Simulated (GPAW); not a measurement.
## C: plasmons and their dispersion

What would EELS show for C at finite q? The cell comes from an older database entry, whose edges can differ from later determinations, mostly by under a per cent.

Calculated with GPAW 26.7.0; DFT, PBE, plane-wave PAW (GPAW data sets), scalar-relativistic, linear-response TDDFT with the ALDA kernel, finite momentum transfer.

The database entry behind the starting cell differs from later determinations by our own check (an axis about 1.2 % long against later determinations), so it need not match the best structure at ambient conditions.

## 1. Set-up

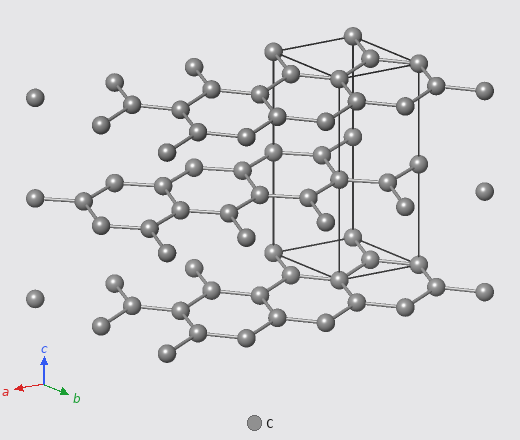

Start, viewed from a free direction; carbon grey. 4×2×1 cells are drawn. Bonds to atoms that aren't drawn are left out. Some periodic images of atoms are drawn too.

Coordinates:

```
C
1.0
     2.47000    0.00000    0.00000
    -1.23500    2.13908    0.00000
     0.00000    0.00000    6.79000
C
4
Direct
  0.66667 0.33333 0.50500
  0.33333 0.66667 0.00500
  0.00000 0.00000 0.50000
  0.00000 0.00000 0.00000
```

## 2. Ground state

First the ground state: is it a metal or has it a gap?

This step: DFT, PBE, plane-wave PAW (GPAW data sets), scalar-relativistic, ground state (GPAW 26.7.0).

The input, gs.py:

```python
from ase import Atoms
from ase.dft.bandgap import bandgap
from gpaw import GPAW, PW, FermiDirac

atoms = Atoms(['C', 'C', 'C', 'C'],
              cell=[[2.470000000000, 0.000000000000, 0.000000000000],
                    [-1.235000000000, 2.139082747300, 0.000000000000],
                    [0.000000000000, 0.000000000000, 6.790000000000]],
              scaled_positions=[[0.666666666700, 0.333333333300, 0.505000000000],
                                [0.333333333300, 0.666666666700, 0.005000000000],
                                [0.000000000000, 0.000000000000, 0.500000000000],
                                [0.000000000000, 0.000000000000, 0.000000000000]],
              pbc=[True, True, True])
atoms.calc = GPAW(mode=PW(500), xc='PBE', kpts={'size': (12, 12, 4), 'gamma': True},
                  occupations=FermiDirac(0.05), maxiter=150, txt='gs.txt')
print('energy (eV)', atoms.get_potential_energy())
print('Fermi level (eV)', atoms.calc.get_fermi_level())
print('valence electrons', atoms.calc.get_number_of_electrons())
print('gap (eV)', bandgap(atoms.calc, output=None)[0])
print('direct gap (eV)', bandgap(atoms.calc, direct=True, output=None)[0])
atoms.calc.write('gs.gpw')
```

Launch:

```
$ OMP_NUM_THREADS=1 python gs.py
```

Numbers of over 12 decimals in the logs are rounded to 6 here.

Log:

```text
__  _  _
 | _ |_)|_||  |
 |__||  | ||/\| - 26.7.0

Versions:
  Python: 3.12.14
  ASE:    3.29.0
  Numpy:  2.5.5
  Scipy:  1.18.1
  Libxc:  7.0.0

Input parameters:
  mode=PW(ecut=500.0),
  kpts=MonkhorstPack(size=(12, 12, 4), gamma=True),
  maxiter=150,
  occupations=Occupations(name='fermi-dirac', width=0.05, fixmagmom=False),
  xc=XC(name='PBE')

Diagonalizing LCAO Hamiltonian
Converting LCAO to pw mode

       C   C
[...]
| band index |      eig [eV] | occ [0-2] |
|          0 |       -13.579 |     2.000 |
|          1 |       -13.305 |     2.000 |
|          2 |        -2.412 |     2.000 |
[...]
|         12 |        14.351 |     0.000 |
|         13 |        16.326 |     0.000 |

No gap
No difference between direct/indirect transitions

--- standard output ---
energy (eV) -36.791078
Fermi level (eV) 6.008745
valence electrons 16.0
gap (eV) 0.0
direct gap (eV) 0.0
[key lines of the parts left out:]
Converged in 9 steps
Free energy:     -36.792274
dipole moment: (-4.885861, -8.462559, -26.129498)  # |e|*Ang
```

Run time: 12 s. Hardware: 1 thread of Arm Neoverse V2, shared host; peak memory 0.15 GiB.

Read-outs, printed or worked out from the files:

* energy: -36.79 eV
* Fermi energy: 6.009 eV
* electrons: 16

There are states at the Fermi level within the smearing, so the occupations stay smeared.

## 3. Bands for the response

The response needs many more empty bands than the density does.

This step: DFT, PBE, plane-wave PAW (GPAW data sets), scalar-relativistic, bands at fixed density (GPAW 26.7.0).

The input, nscf.py:

```python
from ase.dft.bandgap import bandgap
from gpaw import GPAW, FermiDirac

calc = GPAW('gs.gpw').fixed_density(kpts={'size': (18, 18, 6), 'gamma': True}, nbands=46, convergence={'bands': 40},
                                    occupations=FermiDirac(0.05), txt='nscf.txt')
print('gap (eV)', bandgap(calc, output=None)[0])
print('direct gap (eV)', bandgap(calc, direct=True, output=None)[0])
print('top band over the Fermi level (eV)', min(calc.get_eigenvalues(kpt=k)[39] for k in range(len(calc.get_ibz_k_points()))) - calc.get_fermi_level())
calc.write('full.gpw', mode='all')
```

Launch:

```
$ OMP_NUM_THREADS=1 python nscf.py
```

Log:

```text
Diagonalizing LCAO Hamiltonian
Converting LCAO to pw mode
convergence criteria:
- Maximum integral of absolute [eigenst]ate change: 4e-08 eV^2 / valence electron
maximum number of iterations: 150

SCF iterations
|iter     |      energy | eigst |  dens |
|iter:   1||             | +3.68 |       |
|iter:   2||             | +2.43 |       |
|iter:   3||             | +1.45 |       |
[...]
|iter:  12||             | -6.58 |       |
|iter:  13||             | -7.26 |       |
|iter:  14||             | -7.80c|       |
SCF steps: 14
  __  _  _
 | _ |_)|_||  |
 |__||  | ||/\| - 26.7.0

Versions:
  Python: 3.12.14
  ASE:    3.29.0
  Numpy:  2.5.5
  Scipy:  1.18.1
  Libxc:  7.0.0

Input parameters:
  mode=PW(ecut=500.0),
  convergence={'bands': 40},
  gpts=array([14, 14, 36]),
  kpts=MonkhorstPack(size=(18, 18, 6), gamma=True),
  maxiter=150,
  nbands=46,
  occupations=Occupations(name='fermi-dirac', width=0.05, fixmagmom=False),
  parallel={},
  xc=XC(name='PBE')

--- standard output ---
gap (eV) 0.0
direct gap (eV) 0.0
top band over the Fermi level (eV) 40.073301
```

The job ended after 2.6 min (1 thread; peak memory 0.31 GiB).

## 4. Loss with ALDA

The adiabatic LDA kernel adds short-range exchange and correlation to the response; in crystals it binds no excitons.

This step: DFT, PBE, plane-wave PAW (GPAW data sets), scalar-relativistic, linear-response TDDFT with the ALDA kernel, finite momentum transfer (GPAW 26.7.0).

The input, eels.py:

```python
import numpy as np
from gpaw.response.df import DielectricFunction

df = DielectricFunction('full.gpw', frequencies={'type': 'nonlinear', 'domega0': 0.03, 'omega2': 8},
                        ecut=60,
                        eta=0.2,
                        nbands=40,
                        txt='df.txt')
for i, q_c in enumerate([[0.0555555556, 0.0000000000, 0.0000000000], [0.1111111111, 0.0000000000, 0.0000000000], [0.1666666667, 0.0000000000, 0.0000000000], [0.2222222222, 0.0000000000, 0.0000000000], [0.3333333333, 0.0000000000, 0.0000000000], [0.3888888889, 0.0000000000, 0.0000000000]]):
    df.get_eels_spectrum(xc='ALDA', q_c=np.array(q_c), filename=f'eels_{i}.csv')
```

Launch:

```
$ OMP_NUM_THREADS=1 python eels.py
```

Log:

```text
Using integrator: PointIntegrator
NonLinearFrequencyDescriptor(from 0.000 to 67.159 eV, 501 points)
Nonperiodic BCs:  [False False False]
Using integrator: PointIntegrator
NonLinearFrequencyDescriptor(from 0.000 to 67.159 eV, 501 points)
Nonperiodic BCs:  [False False False]
Using integrator: PointIntegrator

Calculating chi0 body with:
    Ground state adapter containing:
    Number of spins: 1
    Number of kpoints: 1944
    Number of irreducible kpoints: 202
    Number of completely occupied states: 6
    Number of partially occupied states: 10

    Linear response parametrization:
    q_c: [0.0555555556, 0.0, 0.0]
    Number of frequency points: 501
    Planewave cutoff: 60.0
    Number of bands: 40
    Number of planewaves: 41
    Broadening (eta): 0.2

Integrating chi0 body.

Symmetries of q_c:
    Direct symmetries (Uq -> q): 2
    Indirect symmetries (TUq -> q): 0
In total 2 allowed symmetries.

1026 groups of equivalent kpoints. 47.222222% reduction.

Integral kind: spectral function
```

The job ended after 3.7 min (1 thread; peak memory 0.31 GiB).

This step gave:

* centre of weight of the strongest loss peak in the window: 27.61 eV

The loss function −Im 1/ε(q,E) has structure finer than the step of the table below, so its rows give means over 2.5 eV, whole bins alone (the curve runs from 0 to 36 eV). Peaks (eV: height): q = 0.16 Å⁻¹ 6.87: 0.988, 28.55: 2.82; q = 0.33 Å⁻¹ 7.10: 1.01, 28.36: 2.56; q = 0.49 Å⁻¹ 7.61: 1.03, 28.18: 2.40; q = 0.65 Å⁻¹ 8.39: 0.953, 29.30: 2.18; q = 0.98 Å⁻¹ 10.10: 0.472, 32.11: 1.76.

The momentum lies along (0.87, 0.50, 0.00); sum at mesh points, not converged in k. Loss function −Im 1/ε(q,E) against energy loss; means over each step:

```tsv
energy loss (eV)	q = 0.16 Å⁻¹	q = 0.33 Å⁻¹	q = 0.49 Å⁻¹	q = 0.65 Å⁻¹	q = 0.98 Å⁻¹	q = 1.14 Å⁻¹
2.5	0.0788	0.0690	0.0514	0.0329	0.0132	0.00978
5.0	0.207	0.163	0.151	0.171	0.173	0.155
7.5	0.510	0.560	0.570	0.484	0.270	0.266
10.0	0.0437	0.0527	0.0794	0.173	0.378	0.308
12.5	0.0938	0.0925	0.0868	0.0770	0.0890	0.159
15.0	0.201	0.177	0.159	0.145	0.137	0.126
17.5	0.354	0.331	0.290	0.254	0.201	0.197
20.0	0.635	0.573	0.517	0.435	0.306	0.265
22.5	1.15	1.07	0.950	0.827	0.542	0.418
25.0	1.73	1.68	1.57	1.35	0.950	0.749
27.5	2.59	2.36	2.08	1.83	1.43	1.20
30.0	1.91	2.00	2.05	2.00	1.63	1.49
32.5	1.00	1.11	1.27	1.45	1.62	1.53
```

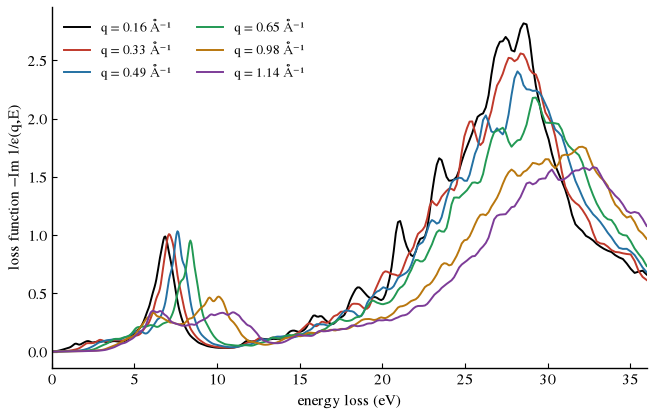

Loss function −Im 1/ε(q,E), plotted against energy loss.

## 5. Loss at finite momentum

At finite momentum transfer the loss function −Im 1/ε shows plasmons and single-particle transitions.

This step: DFT, PBE, plane-wave PAW (GPAW data sets), scalar-relativistic, RPA, finite momentum transfer (GPAW 26.7.0).

Changes to eels.py since step 4:

```diff
@@ -9,2 +9,2 @@
 for i, q_c in enumerate([[0.0555555556, 0.0000000000, 0.0000000000], [0.1111111111, 0.0000000000, 0.0000000000], [0.1666666667, 0.0000000000, 0.0000000000], [0.2222222222, 0.0000000000, 0.0000000000], [0.3333333333, 0.0000000000, 0.0000000000], [0.3888888889, 0.0000000000, 0.0000000000]]):
-    df.get_eels_spectrum(xc='ALDA', q_c=np.array(q_c), filename=f'eels_{i}.csv')
+    df.get_eels_spectrum(xc='RPA', q_c=np.array(q_c), filename=f'eels_{i}.csv')
```

Launch:

```
$ OMP_NUM_THREADS=1 python eels.py
```

Log:

```text
Using integrator: PointIntegrator
NonLinearFrequencyDescriptor(from 0.000 to 67.159 eV, 501 points)
Nonperiodic BCs:  [False False False]
Using integrator: PointIntegrator
NonLinearFrequencyDescriptor(from 0.000 to 67.159 eV, 501 points)
Nonperiodic BCs:  [False False False]
Using integrator: PointIntegrator

Calculating chi0 body with:
    Ground state adapter containing:
    Number of spins: 1
    Number of kpoints: 1944
    Number of irreducible kpoints: 202
    Number of completely occupied states: 6
    Number of partially occupied states: 10

    Linear response parametrization:
    q_c: [0.0555555556, 0.0, 0.0]
    Number of frequency points: 501
    Planewave cutoff: 60.0
    Number of bands: 40
    Number of planewaves: 41
    Broadening (eta): 0.2

Integrating chi0 body.

Symmetries of q_c:
    Direct symmetries (Uq -> q): 2
    Indirect symmetries (TUq -> q): 0
In total 2 allowed symmetries.

1026 groups of equivalent kpoints. 47.222222% reduction.

Integral kind: spectral function
```

Wall time 3.6 min (1 thread); peak memory 0.22 GiB.

The loss function −Im 1/ε(q,E) has structure finer than the step of the table below, so its rows give means over 2.5 eV, whole bins alone (the curve runs from 0 to 36 eV). Peaks (eV: height): q = 0.16 Å⁻¹ 6.87: 1.00, 28.73: 2.79; q = 0.33 Å⁻¹ 7.15: 1.01, 28.36: 2.52; q = 0.49 Å⁻¹ 7.67: 1.02, 28.18: 2.35; q = 0.65 Å⁻¹ 8.45: 0.938, 29.30: 2.15; q = 0.98 Å⁻¹ 10.17: 0.469, 32.11: 1.78.

The momentum lies along (0.87, 0.50, 0.00); sum at mesh points, not converged in k. Table of loss function −Im 1/ε(q,E) by energy loss; means over each step:

```tsv
energy loss (eV)	q = 0.16 Å⁻¹	q = 0.33 Å⁻¹	q = 0.49 Å⁻¹	q = 0.65 Å⁻¹	q = 0.98 Å⁻¹	q = 1.14 Å⁻¹
2.5	0.0790	0.0677	0.0488	0.0300	0.0112	0.00812
5.0	0.205	0.158	0.144	0.158	0.143	0.121
7.5	0.519	0.565	0.565	0.456	0.248	0.245
10.0	0.0438	0.0536	0.0838	0.194	0.371	0.283
12.5	0.0909	0.0885	0.0819	0.0720	0.0919	0.170
15.0	0.199	0.172	0.151	0.133	0.120	0.109
17.5	0.353	0.325	0.279	0.237	0.176	0.170
20.0	0.633	0.564	0.500	0.412	0.276	0.233
22.5	1.14	1.06	0.922	0.786	0.484	0.363
25.0	1.72	1.66	1.52	1.28	0.842	0.642
27.5	2.53	2.31	2.03	1.76	1.30	1.05
30.0	1.93	2.01	2.05	1.99	1.57	1.40
32.5	1.01	1.12	1.30	1.49	1.65	1.53
```

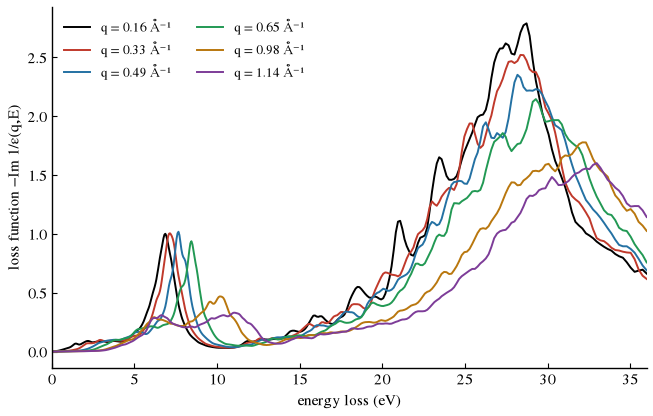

Loss function −Im 1/ε(q,E) against energy loss.

## 6. Results

* centre of weight of the strongest loss peak in the window (loss with ALDA, q = 0.16 per Å): 27.6 eV

At q = 0.16 Å⁻¹ the loss function has distinct maxima near 21.0 eV, 23.5 eV, 27.5 eV and 28.6 eV. Loss with ALDA: the centre of weight of the main loss peak, taken over the points above half height, moves from 27.6 eV at q = 0.16 Å⁻¹ to 28.9 eV at 0.65 Å⁻¹. Loss at finite momentum: the centre of weight of the main loss peak, taken over the points above half height, moves from 27.9 eV at q = 0.33 Å⁻¹ to 29.2 eV at 0.65 Å⁻¹. Heights and fine structure depend on the k-mesh and the broadening typed. The window ends at 36 eV, and stronger loss can lie above it. 

[Machine, clock and banner lines and Python warnings are left out of the logs.]

[Logs are printed without paths, hosts, clocks, repeated set-up lines and the standing remarks that a program may print on its own settings, such as how far it seeks lower states.]

[Hosts, paths, dates, database ids (printed as entryN), source tags and the programs' standing remarks are cut or masked in the printed files.]
